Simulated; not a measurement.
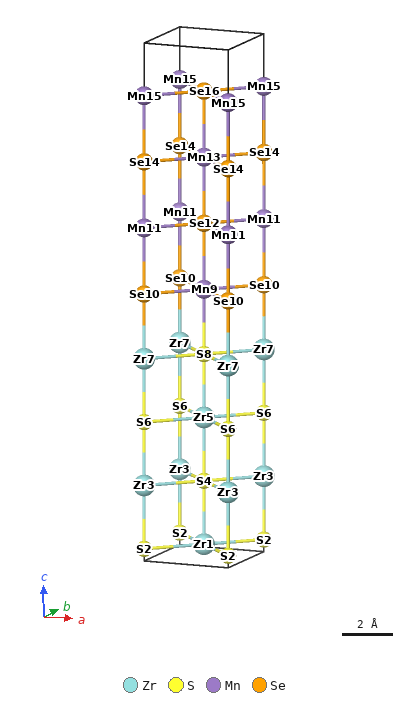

Fig. 1: The structure as given in the input (ball-and-stick view of the reduced cell, seen slightly off an axis; atoms are numbered from 1 in the order of the input).

## Run report: ZrMnSeS, geometry relaxation (part 1 of 3)

System: ZrMnSeS (interface cell, 16 atoms in the cell).
Method: DFT PBE, scalar-relativistic, plane waves, PAW, spin-polarised.

The structure derives from an entry of the Crystallography Open Database. It belongs to a series of runs on one base structure; here: coherent stack. Figures and captions count atoms from 1; the log counts them from 0 in places.

**Input**
```yaml
crystal:
  lattice:
    - [3.6971220906, 0.0, 0.0]
    - [0.0, 3.6971220906, 0.0]
    - [14.7904767621, 14.7904767621, 21.3655320659]
  atoms:
    - { symbol: Zr, position: [0.4063786988, 0.4063786988, 0.0234021787] }
    - { symbol: S, position: [0.9063786988, 0.9063786988, 0.0234021787] }
    - { symbol: Zr, position: [0.4168778344, 0.4168778344, 0.145760943] }
    - { symbol: S, position: [0.9168778344, 0.9168778344, 0.145760943] }
    - { symbol: Zr, position: [0.42737697, 0.42737697, 0.2681197072] }
    - { symbol: S, position: [0.92737697, 0.92737697, 0.2681197072] }
    - { symbol: Zr, position: [0.4378761055, 0.4378761055, 0.3904784715] }
    - { symbol: S, position: [0.9378761055, 0.9378761055, 0.3904784715] }
    - { symbol: Mn, position: [0.4378761055, 0.4378761055, 0.5154784715], spin: 4.46 }
    - { symbol: Se, position: [0.9378761055, 0.9378761055, 0.5154784715] }
    - { symbol: Mn, position: [0.42737697, 0.42737697, 0.6431197072], spin: 4.46 }
    - { symbol: Se, position: [0.92737697, 0.92737697, 0.6431197072] }
    - { symbol: Mn, position: [0.4168778344, 0.4168778344, 0.770760943], spin: 4.46 }
    - { symbol: Se, position: [0.9168778344, 0.9168778344, 0.770760943] }
    - { symbol: Mn, position: [0.4063786988, 0.4063786988, 0.8984021787], spin: 4.46 }
    - { symbol: Se, position: [0.9063786989, 0.9063786989, 0.8984021787] }
basis:
  ecutwfc: 420
kpoints:
  mp_grid: { grid: [9, 9, 2] }
hamiltonian:
  xc: pbe
scf:
  occupations: { method: gaussian, width: 0.1 }
output:
  forces: true
  stress: true
  eigenvalues: true
  populations: true
  write_density: true
  write_potential: true
  elf: true
  volumetric_format: npy
magnetization:
  spin_polarized: true
relax:
  adjacent_minimum: "off"
  f_tol: 0.02
  max_steps: 70
  cell: { fix: [a, b, gamma], stress_tol: 0.15 }
```

Hardware: 2 threads of Arm Neoverse V1, 24 GiB of memory available, shared host.

Launch command:
```bash
dft run input.yaml --threads 2 --pin off --max-ram 5120MiB --backend cpu --events-out ev --progress --plain --runs-dir out
```

**What the program printed**
```
Engine: dft, aarch64-unknown-linux-gnu
Pseudopotentials: kind: paw
Pseudopotential: Zr, paw, valence charge 12, recommended cutoff 420 eV (normal), Zr.paw
Pseudopotential: S, paw, valence charge 6, recommended cutoff 420 eV (normal), S.paw
Pseudopotential: Mn, paw, valence charge 15, recommended cutoff 420 eV (normal), Mn.paw
Pseudopotential: Se, paw, valence charge 16, recommended cutoff 420 eV (normal), Se.paw
Functional definition: PBE
  parameter kappa = 0.804
  parameter beta = 0.06672455060314922
  exchange = pbe_x(kappa = kappa, mu = beta*pi^2/3)
  correlation = pbe_c(beta = beta)
Crystal: 16 atoms, lattice volume = 292.039 Å³
Basis set: ecut = 420 eV, 5695 PW (Γ), exchange–correlation on 50×50×400 points (8 copies of the dense FFT grid, shifted against one another)
Bands: 129, of which v1, the nominal top of the filled ones, is band 98 counted from 1 (97 counted from 0)
Symmetry: 4 space group operations
Space group: C2/m (ITA 12), of the structure as read, at distance tolerance 6.6e-5 Å
Magnetic group: BNS 12.58 (UNI 65), of the structure as read, at distance tolerance 6.6e-5 Å
k-points: 50 of 162
Non-local potential: Zr, projectors of the file, l = 0: 3, l = 1: 2, l = 2: 2, l = 3: 2
Non-local potential: S, projectors of the file, l = 0: 2, l = 1: 2, l = 2: 2
Non-local potential: Mn, projectors of the file, l = 0: 3, l = 1: 2, l = 2: 3, l = 3: 1
Non-local potential: Se, projectors of the file, l = 0: 2, l = 1: 2, l = 2: 3, l = 3: 1
PAW form: soft (Blöchl's): semilocal exchange-correlation on the pseudo side does not see the compensation charge
PAW one-centre angular grid: Zr, 590 points (default); XC on 64 Gauss nodes
PAW one-centre angular grid: S, 110 points (default); XC on 64 Gauss nodes
PAW one-centre angular grid: Mn, 590 points (default); XC on 64 Gauss nodes
PAW one-centre angular grid: Se, 590 points (default); XC on 64 Gauss nodes
Initial density: superposition of atomic densities (chi_scale 0.1, normalization cell, long waves of neutral atoms (reshape's long-wave potential 6.31 eV rms, cloud 2.95 Å wide))
Starting moments: Σ|m| = 17.84 μB on 4 of 16 sites
Initial wavefunctions: pseudopotential atomic-orbital guess
Functional: x = pbe(κ = 0.804, μ = 0.2195149727645171), c = pbe(β = 0.06672455060314922)
SCF iter   1: F=—  HF=-57834.555486 eV  |F-HF|=—  |Δ(HF+E_count)|=         —  Δρ=5.31e-2 (↑5.31e-2 ↓3.95e-2)  dr2=1.25e2  dr2_m=2.56e-1  M=17.141 μB ∫|m|=17.568 μB  β_m=0.30  ethr=3.10e-3  ⟨swp⟩=5.5  Hψ=42741  notcnv=0  defer=34
Mixer restart at iter 1: flushing history
preconditioner: auto → Kerker (q_TF=auto, 2.553 Å⁻¹)  [metal: Δε(μ)=0.014 eV  Ē_g=7.356 eV  σ=0.100 eV  W_gap=0.08  n_scr=88 (ndim 8)  ℏωp=20.8 eV  f_vac=0.000  D(μ)=11.76/eV (n_scr^D=114)]
spin=Collinear: Kerker preconditioning applied to the charge; magnetization (m = ρ↑ − ρ↓) channel mixes plain (no charge-response kernel on spin).
SCF iter   2: F=—  HF=-57831.095182 eV  |F-HF|=—  |Δ(HF+E_count)|=    3.46e0  Δρ=2.56e-2 (↑2.56e-2 ↓2.22e-2)  dr2=5.26e1  dr2_m=4.25e-2  M=17.672 μB ∫|m|=17.777 μB  β_m=0.44  ethr=3.10e-3  ⟨swp⟩=2.6  Hψ=26517  notcnv=0  defer=1552
SCF iter   3: F=—  HF=-57829.184623 eV  |F-HF|=—  |Δ(HF+E_count)|=    1.91e0  Δρ=8.36e-3 (↑7.62e-3 ↓8.36e-3)  dr2=4.82e0  dr2_m=1.10e-2  M=18.108 μB ∫|m|=18.218 μB  β_m=0.49  ethr=3.10e-3  ⟨swp⟩=2.4  Hψ=19610  notcnv=0  defer=1551
SCF iter   4: F=—  HF=-57828.900361 eV  |F-HF|=—  |Δ(HF+E_count)|=   2.84e-1  Δρ=5.29e-3 (↑5.29e-3 ↓3.27e-3)  dr2=5.31e-1  dr2_m=1.24e-2  M=18.145 μB ∫|m|=18.316 μB  β_m=0.62  ethr=2.46e-3  ⟨swp⟩=2.2  Hψ=16814  notcnv=0  defer=1577
SCF iter   5: F=—  HF=-57828.871966 eV  |F-HF|=—  |Δ(HF+E_count)|=   2.84e-2  Δρ=1.72e-3 (↑1.72e-3 ↓1.69e-3)  dr2=1.56e-1  dr2_m=7.11e-4  M=18.157 μB ∫|m|=18.360 μB  β_m=0.75  ethr=2.71e-4  ⟨swp⟩=2.1  Hψ=14678  notcnv=0  defer=1580
SCF iter   6: F=—  HF=-57828.871008 eV  |F-HF|=—  |Δ(HF+E_count)|=         —  Δρ=8.87e-4 (↑8.34e-4 ↓8.87e-4)  dr2=1.30e-1  dr2_m=1.90e-4  M=18.152 μB ∫|m|=18.371 μB  β_m=0.75  ethr=7.94e-5  ⟨swp⟩=1.1  Hψ=12909  notcnv=0  defer=1580
SCF iter   7: F=—  HF=-57828.866072 eV  |F-HF|=—  |Δ(HF+E_count)|=   4.94e-3  Δρ=3.87e-4 (↑3.70e-4 ↓3.87e-4)  dr2=2.44e-2  dr2_m=6.33e-5  M=18.135 μB ∫|m|=18.361 μB  β_m=0.81  ethr=6.61e-5  ⟨swp⟩=1.1  Hψ=12920  notcnv=0  defer=1580
SCF iter   8: F=—  HF=-57828.866678 eV  |F-HF|=—  |Δ(HF+E_count)|=   6.06e-4  Δρ=3.55e-4 (↑2.47e-4 ↓3.55e-4)  dr2=1.86e-3  dr2_m=1.95e-4  M=18.108 μB ∫|m|=18.339 μB  β_m=0.90  ethr=1.24e-5  ⟨swp⟩=1.1  Hψ=12990  notcnv=0  defer=1578
SCF iter   9: F=—  HF=-57828.866976 eV  |F-HF|=—  |Δ(HF+E_count)|=   2.98e-4  Δρ=1.46e-4 (↑1.46e-4 ↓1.40e-4)  dr2=2.54e-4  dr2_m=1.76e-5  M=18.099 μB ∫|m|=18.331 μB  β_m=0.79  ethr=9.48e-7  ⟨swp⟩=2.0  Hψ=20253  notcnv=0  defer=1578
SCF iter  10: F=—  HF=-57828.866887 eV  |F-HF|=—  |Δ(HF+E_count)|=   8.91e-5  Δρ=5.94e-5 (↑5.94e-5 ↓4.73e-5)  dr2=3.07e-4  dr2_m=7.30e-7  M=18.097 μB ∫|m|=18.328 μB  β_m=0.76  ethr=1.30e-7  ⟨swp⟩=2.0  Hψ=21865  notcnv=0  defer=1578
SCF iter  11: F=—  HF=-57828.866884 eV  |F-HF|=—  |Δ(HF+E_count)|=   3.55e-6  Δρ=4.37e-5 (↑4.37e-5 ↓1.79e-5)  dr2=5.78e-5  dr2_m=8.02e-7  M=18.095 μB ∫|m|=18.326 μB  β_m=0.67  ethr=1.30e-7  ⟨swp⟩=1.8  Hψ=13971  notcnv=0  defer=1576
SCF iter  12: F=—  HF=-57828.866880 eV  |F-HF|=—  |Δ(HF+E_count)|=   3.13e-6  Δρ=1.68e-5 (↑1.68e-5 ↓1.41e-5)  dr2=1.08e-5  dr2_m=6.85e-8  M=18.096 μB ∫|m|=18.326 μB  β_m=0.70  ethr=2.95e-8  ⟨swp⟩=1.8  Hψ=14587  notcnv=0  defer=1576
SCF iter  13: F=—  HF=-57828.866881 eV  |F-HF|=—  |Δ(HF+E_count)|=   4.23e-7  Δρ=8.32e-6 (↑8.32e-6 ↓5.70e-6)  dr2=1.80e-6  dr2_m=2.86e-8  M=18.096 μB ∫|m|=18.326 μB  β_m=0.84  ethr=5.52e-9  ⟨swp⟩=1.8  Hψ=14056  notcnv=0  defer=1576
SCF iter  14: F=—  HF=-57828.866881 eV  |F-HF|=—  |Δ(HF+E_count)|=   8.43e-8  Δρ=2.81e-6 (↑2.81e-6 ↓2.16e-6)  dr2=2.13e-7  dr2_m=1.69e-9  M=18.096 μB ∫|m|=18.326 μB  β_m=0.87  ethr=9.18e-10  ⟨swp⟩=1.6  Hψ=13841  notcnv=0  defer=1576
SCF iter  15: F=—  HF=-57828.866881 eV  |F-HF|=—  |Δ(HF+E_count)|=   1.78e-9  Δρ=3.59e-6 (↑3.59e-6 ↓1.94e-6)  dr2=5.36e-7  dr2_m=2.56e-9  M=18.096 μB ∫|m|=18.326 μB  β_m=0.72  ethr=1.09e-10  ⟨swp⟩=2.0  Hψ=22110  notcnv=0  defer=1576
SCF iter  16: F=-57828.866881 eV  HF=-57828.866881 eV  |F-HF|=8.04e-9  |Δ(HF+E_count)|=   1.42e-8  Δρ=1.14e-6 (↑7.07e-7 ↓1.14e-6)  dr2=1.03e-8  dr2_m=4.29e-10  M=18.096 μB ∫|m|=18.326 μB  ethr=5.10e-11  ⟨swp⟩=12.5  Hψ=87680  notcnv=0
SCF 1 converged in 16 iterations: F = -57828.866881 eV  dr2 = 1.03e-8
  greatest PAW one-centre occupation: 1.003 electrons in one spin orbital (limit 2), on the Mn atom at site 14 (counted from 0), in its partial waves of l = 1
relax step   1: F+E_penalty+E_count = -57828.86688094 eV  Δ(F+E_penalty+E_count) = +0.000e0 eV  max|allowed force component| = 9.158e-1 eV/Å  Δτ_max = 0.0000 Å  P = +2.401 GPa  Ω = 292.039 Å³  fix = [a, b, gamma]  reactions: a +2.167, b +2.167 GPa; gamma -0.007 GPa/rad  (16 SCF iters, dr2 threshold 1.00e-7 eV, accepted)
Crystal: 16 atoms, lattice volume = 297.028 Å³
Basis set: ecut = 420 eV, 5825 PW (Γ), exchange–correlation on 50×50×400 points (8 copies of the dense FFT grid, shifted against one another)
Initial density: handed on by an earlier stage of this run
Starting moments: Σ|m| = 17.84 μB on 4 of 16 sites; this step starts from the density that it was given
Initial wavefunctions: those handed on with the density
SCF iter   1: F=—  HF=-57829.568123 eV  |F-HF|=—  |Δ(HF+E_count)|=         —  Δρ=8.35e-3 (↑5.77e-3 ↓8.35e-3)  dr2=6.29e0  dr2_m=2.21e-2  M=18.576 μB ∫|m|=18.641 μB  β_m=0.30  ethr=3.10e-3  ⟨swp⟩=5.4  Hψ=40030  notcnv=0  defer=14
preconditioner: auto → Kerker (q_TF=auto, 2.546 Å⁻¹)  [metal: Δε(μ)=0.006 eV  Ē_g=7.755 eV  σ=0.100 eV  W_gap=0.03  n_scr=88 (ndim 8)  ℏωp=20.7 eV  f_vac=0.000  D(μ)=7.62/eV (n_scr^D=50)]
spin=Collinear: Kerker preconditioning applied to the charge; magnetization (m = ρ↑ − ρ↓) channel mixes plain (no charge-response kernel on spin).
SCF iter   2: F=—  HF=-57829.480660 eV  |F-HF|=—  |Δ(HF+E_count)|=   8.75e-2  Δρ=5.80e-3 (↑4.27e-3 ↓5.80e-3)  dr2=3.70e0  dr2_m=2.05e-2  M=18.595 μB ∫|m|=18.657 μB  β_m=0.60  ethr=3.10e-3  ⟨swp⟩=1.6  Hψ=15884  notcnv=0  defer=399
SCF iter   3: F=—  HF=-57829.290986 eV  |F-HF|=—  |Δ(HF+E_count)|=   1.90e-1  Δρ=3.32e-3 (↑3.32e-3 ↓1.53e-3)  dr2=8.12e-1  dr2_m=4.33e-3  M=18.572 μB ∫|m|=18.626 μB  β_m=0.54  ethr=1.89e-3  ⟨swp⟩=2.0  Hψ=14210  notcnv=0  defer=1608
SCF iter   4: F=—  HF=-57829.240725 eV  |F-HF|=—  |Δ(HF+E_count)|=   5.03e-2  Δρ=2.31e-3 (↑1.22e-3 ↓2.31e-3)  dr2=3.06e-2  dr2_m=4.83e-3  M=18.506 μB ∫|m|=18.564 μB  β_m=0.77  ethr=4.14e-4  ⟨swp⟩=1.7  Hψ=15415  notcnv=0  defer=1600
SCF iter   5: F=—  HF=-57829.250362 eV  |F-HF|=—  |Δ(HF+E_count)|=   9.64e-3  Δρ=7.87e-4 (↑7.87e-4 ↓3.90e-4)  dr2=5.85e-3  dr2_m=3.17e-4  M=18.443 μB ∫|m|=18.509 μB  β_m=0.84  ethr=1.56e-5  ⟨swp⟩=2.1  Hψ=21181  notcnv=0  defer=1583
SCF iter   6: F=—  HF=-57829.249646 eV  |F-HF|=—  |Δ(HF+E_count)|=   7.16e-4  Δρ=4.42e-4 (↑4.42e-4 ↓1.64e-4)  dr2=1.90e-3  dr2_m=9.84e-5  M=18.438 μB ∫|m|=18.508 μB  β_m=0.75  ethr=2.99e-6  ⟨swp⟩=2.0  Hψ=22841  notcnv=0  defer=1582
SCF iter   7: F=—  HF=-57829.249396 eV  |F-HF|=—  |Δ(HF+E_count)|=   2.49e-4  Δρ=1.58e-4 (↑1.50e-4 ↓1.58e-4)  dr2=4.86e-4  dr2_m=2.68e-6  M=18.438 μB ∫|m|=18.509 μB  β_m=0.74  ethr=9.69e-7  ⟨swp⟩=2.0  Hψ=21742  notcnv=0  defer=1583
SCF iter   8: F=—  HF=-57829.249377 eV  |F-HF|=—  |Δ(HF+E_count)|=   1.93e-5  Δρ=1.02e-4 (↑1.02e-4 ↓6.52e-5)  dr2=9.59e-5  dr2_m=3.06e-6  M=18.436 μB ∫|m|=18.508 μB  β_m=0.71  ethr=2.48e-7  ⟨swp⟩=2.0  Hψ=20572  notcnv=0  defer=1584
SCF iter   9: F=—  HF=-57829.249373 eV  |F-HF|=—  |Δ(HF+E_count)|=   3.92e-6  Δρ=2.06e-5 (↑2.06e-5 ↓1.95e-5)  dr2=1.70e-5  dr2_m=1.52e-7  M=18.435 μB ∫|m|=18.508 μB  β_m=0.71  ethr=4.89e-8  ⟨swp⟩=2.0  Hψ=21130  notcnv=0  defer=1583
SCF iter  10: F=—  HF=-57829.249374 eV  |F-HF|=—  |Δ(HF+E_count)|=   8.86e-7  Δρ=1.92e-5 (↑1.37e-5 ↓1.92e-5)  dr2=2.19e-5  dr2_m=7.88e-8  M=18.433 μB ∫|m|=18.507 μB  β_m=0.86  ethr=8.69e-9  ⟨swp⟩=2.0  Hψ=14053  notcnv=0  defer=1583
SCF iter  11: F=—  HF=-57829.249374 eV  |F-HF|=—  |Δ(HF+E_count)|=   1.78e-7  Δρ=6.35e-6 (↑6.35e-6 ↓5.80e-6)  dr2=2.06e-6  dr2_m=6.96e-9  M=18.433 μB ∫|m|=18.507 μB  β_m=0.81  ethr=8.69e-9  ⟨swp⟩=1.8  Hψ=13299  notcnv=0  defer=1583
SCF iter  12: F=—  HF=-57829.249374 eV  |F-HF|=—  |Δ(HF+E_count)|=   1.51e-7  Δρ=7.99e-6 (↑2.88e-6 ↓7.99e-6)  dr2=2.14e-6  dr2_m=2.95e-8  M=18.433 μB ∫|m|=18.507 μB  β_m=0.90  ethr=1.05e-9  ⟨swp⟩=2.0  Hψ=20800  notcnv=0  defer=1583
SCF iter  13: F=-57829.249374 eV  HF=-57829.249374 eV  |F-HF|=1.39e-7  |Δ(HF+E_count)|=   2.34e-8  Δρ=4.07e-6 (↑1.24e-6 ↓4.07e-6)  dr2=1.51e-7  dr2_m=7.60e-9  M=18.433 μB ∫|m|=18.506 μB  ethr=8.16e-10  ⟨swp⟩=12.0  Hψ=87410  notcnv=0
SCF 2 converged in 13 iterations: F = -57829.249374 eV  dr2 = 1.51e-7
[... from here on the iterations of each SCF are left out, up to the last one ...]
relax step   2: F+E_penalty+E_count = -57829.24937386 eV  Δ(F+E_penalty+E_count) = -3.825e-1 eV  max|allowed force component| = 5.712e-1 eV/Å  Δτ_max = 0.1697 Å  P = +0.732 GPa  Ω = 297.028 Å³  energy of the carried Pulay correction = -1.040e-3 eV  fix = [a, b, gamma]  reactions: a +1.029, b +1.029 GPa; gamma -0.003 GPa/rad  (13 SCF iters, dr2 threshold 1.60e-6 eV, accepted)
[... from here on the SCF iterations and repeated set-up lines of each step are left out, up to the last step ...]
SCF 3 converged in 12 iterations: F = -57829.474350 eV  dr2 = 2.89e-7
relax step   3: F+E_penalty+E_count = -57829.47435012 eV  Δ(F+E_penalty+E_count) = -2.250e-1 eV  max|allowed force component| = 8.339e-1 eV/Å  Δτ_max = 0.1974 Å  P = -0.027 GPa  Ω = 299.940 Å³  energy of the carried Pulay correction = -1.638e-3 eV  fix = [a, b, gamma]  reactions: a -1.178, b -1.178 GPa; gamma +0.000 GPa/rad  (12 SCF iters, dr2 threshold 1.60e-6 eV, accepted)
SCF 4 converged in 11 iterations: F = -57829.548684 eV  dr2 = 2.95e-7
relax step   4: F+E_penalty+E_count = -57829.54868405 eV  Δ(F+E_penalty+E_count) = -7.433e-2 eV  max|allowed force component| = 3.319e-1 eV/Å  Δτ_max = 0.0835 Å  P = -0.230 GPa  Ω = 299.731 Å³  energy of the carried Pulay correction = -1.596e-3 eV  fix = [a, b, gamma]  reactions: a -0.795, b -0.795 GPa; gamma -0.001 GPa/rad  (11 SCF iters, dr2 threshold 1.60e-6 eV, accepted)
SCF 5 converged in 13 iterations: F = -57829.615457 eV  dr2 = 2.14e-7
relax step   5: F+E_penalty+E_count = -57829.61545655 eV  Δ(F+E_penalty+E_count) = -6.677e-2 eV  max|allowed force component| = 1.606e-1 eV/Å  Δτ_max = 0.1027 Å  P = -0.997 GPa  Ω = 302.622 Å³  energy of the carried Pulay correction = -2.185e-3 eV  fix = [a, b, gamma]  reactions: a -1.672, b -1.672 GPa; gamma +0.000 GPa/rad  (13 SCF iters, dr2 threshold 1.60e-6 eV, accepted)
SCF 6 converged in 11 iterations: F = -57829.626295 eV  dr2 = 7.80e-7
relax step   6: F+E_penalty+E_count = -57829.62629473 eV  Δ(F+E_penalty+E_count) = -1.084e-2 eV  max|allowed force component| = 4.153e-2 eV/Å  Δτ_max = 0.0222 Å  P = -1.101 GPa  Ω = 303.405 Å³  energy of the carried Pulay correction = -2.343e-3 eV  fix = [a, b, gamma]  reactions: a -1.744, b -1.744 GPa; gamma +0.000 GPa/rad  (11 SCF iters, dr2 threshold 1.60e-6 eV, accepted)
SCF 7 converged in 14 iterations: F = -57829.626951 eV  dr2 = 1.36e-8
relax step   7: F+E_penalty+E_count = -57829.62695114 eV  Δ(F+E_penalty+E_count) = -6.564e-4 eV  max|allowed force component| = 6.864e-3 eV/Å  Δτ_max = 0.0124 Å  P = -1.229 GPa  Ω = 304.148 Å³  energy of the carried Pulay correction = -2.493e-3 eV  fix = [a, b, gamma]  reactions: a -1.842, b -1.842 GPa; gamma +0.000 GPa/rad  (14 SCF iters, dr2 threshold 1.08e-7 eV, accepted)
Basis set: ecut = 420 eV, 5939 PW (Γ), exchange–correlation on 50×50×432 points (8 copies of the dense FFT grid, shifted against one another)
Initial wavefunctions: pseudopotential atomic-orbital guess (no wavefunctions were taken with the density)
iter 1 solved again at ethr=1.26e-7 eV; its pass at ethr=3.10e-3 eV (dr2=2.48e-4 eV) is discarded
SCF iter   1: F=—  HF=-57829.626017 eV  |F-HF|=—  |Δ(HF+E_count)|=         —  Δρ=2.16e-4 (↑2.13e-4 ↓2.16e-4)  dr2=1.34e-5  dr2_m=8.21e-7  M=18.609 μB ∫|m|=18.654 μB  β_m=0.65  ethr=1.26e-7  ⟨swp⟩=3.0  Hψ=79541  notcnv=0
preconditioner: auto → Kerker (q_TF=auto, 2.141 Å⁻¹)  [metal: Δε(μ)=0.016 eV  Ē_g=7.708 eV  σ=0.100 eV  W_gap=0.09  n_scr=50 (ndim 8)  ℏωp=20.4 eV  f_vac=0.000  D(μ)=7.28/eV (n_scr^D=50)]
spin=Collinear: Kerker preconditioning applied to the charge; magnetization (m = ρ↑ − ρ↓) channel mixes plain (no charge-response kernel on spin).
SCF iter   2: F=—  HF=-57829.628960 eV  |F-HF|=—  |Δ(HF+E_count)|=   2.94e-3  Δρ=7.73e-5 (↑7.66e-5 ↓7.73e-5)  dr2=3.56e-6  dr2_m=1.81e-7  M=18.609 μB ∫|m|=18.654 μB  β_m=0.65  ethr=6.82e-9  ⟨swp⟩=2.0  Hψ=17657  notcnv=0
SCF iter   3: F=—  HF=-57829.629463 eV  |F-HF|=—  |Δ(HF+E_count)|=   5.03e-4  Δρ=9.00e-6 (↑9.00e-6 ↓7.96e-6)  dr2=1.69e-7  dr2_m=7.72e-9  M=18.609 μB ∫|m|=18.654 μB  β_m=0.57  ethr=1.82e-9  ⟨swp⟩=2.0  Hψ=17663  notcnv=0
SCF iter   4: F=—  HF=-57829.629467 eV  |F-HF|=—  |Δ(HF+E_count)|=   4.29e-6  Δρ=2.71e-6 (↑1.81e-6 ↓2.71e-6)  dr2=1.65e-8  dr2_m=9.31e-9  M=18.609 μB ∫|m|=18.654 μB  β_m=0.62  ethr=8.62e-11  ⟨swp⟩=2.0  Hψ=22233  notcnv=0
SCF iter   5: F=—  HF=-57829.629473 eV  |F-HF|=—  |Δ(HF+E_count)|=   5.15e-6  Δρ=2.56e-6 (↑8.85e-7 ↓2.56e-6)  dr2=1.06e-7  dr2_m=5.88e-9  M=18.609 μB ∫|m|=18.654 μB  β_m=0.62  ethr=8.41e-12  ⟨swp⟩=2.0  Hψ=19961  notcnv=0
SCF iter   6: F=—  HF=-57829.629473 eV  |F-HF|=—  |Δ(HF+E_count)|=   6.65e-8  Δρ=1.45e-6 (↑8.69e-7 ↓1.45e-6)  dr2=1.02e-7  dr2_m=2.58e-9  M=18.609 μB ∫|m|=18.654 μB  β_m=0.74  ethr=8.41e-12  ⟨swp⟩=2.0  Hψ=19763  notcnv=0
SCF iter   7: F=—  HF=-57829.629473 eV  |F-HF|=—  |Δ(HF+E_count)|=   1.55e-8  Δρ=5.58e-7 (↑3.66e-7 ↓5.58e-7)  dr2=4.52e-9  dr2_m=2.15e-10  M=18.609 μB ∫|m|=18.654 μB  β_m=0.80  ethr=8.41e-12  ⟨swp⟩=1.8  Hψ=14452  notcnv=0
SCF iter   8: F=—  HF=-57829.629473 eV  |F-HF|=—  |Δ(HF+E_count)|=   7.44e-9  Δρ=2.98e-7 (↑2.98e-7 ↓2.70e-7)  dr2=4.69e-9  dr2_m=8.54e-12  M=18.609 μB ∫|m|=18.654 μB  β_m=0.81  ethr=2.31e-12  ⟨swp⟩=2.0  Hψ=17894  notcnv=0
SCF iter   9: F=—  HF=-57829.629473 eV  |F-HF|=—  |Δ(HF+E_count)|=  7.86e-10  Δρ=1.79e-7 (↑1.79e-7 ↓1.03e-7)  dr2=7.12e-10  dr2_m=2.20e-11  M=18.609 μB ∫|m|=18.654 μB  β_m=0.87  ethr=2.31e-12  ⟨swp⟩=1.8  Hψ=14462  notcnv=0
SCF iter  10: F=-57829.629473 eV  HF=-57829.629473 eV  |F-HF|=5.24e-10  |Δ(HF+E_count)|=  1.89e-10  Δρ=1.90e-7 (↑8.44e-8 ↓1.90e-7)  dr2=5.29e-10  dr2_m=1.12e-11  M=18.609 μB ∫|m|=18.654 μB  ethr=1.00e-12  ⟨swp⟩=4.1  Hψ=55060  notcnv=0
SCF 8 converged in 10 iterations: F = -57829.629473 eV  dr2 = 5.29e-10
relax step   8: F+E_penalty+E_count = -57829.62947272 eV  Δ(F+E_penalty+E_count) = -2.522e-3 eV  max|allowed force component| = 7.207e-3 eV/Å  Δτ_max = 0.0000 Å  P = -1.229 GPa  Ω = 304.148 Å³  fix = [a, b, gamma]  reactions: a -1.844, b -1.844 GPa; gamma +0.000 GPa/rad  stress off target by 5.56e-4 GPa on what of the cell is left free  SCF on the basis re-selected at this cell (its energy is not comparable with the rows above)  (10 SCF iters)
```

Time and hardware: the PBE cell relaxation behind this (16 atoms in its input) needed 35 min (wall time) on 2 threads of Arm Neoverse V1. The machine was shared, and the program was a development build.
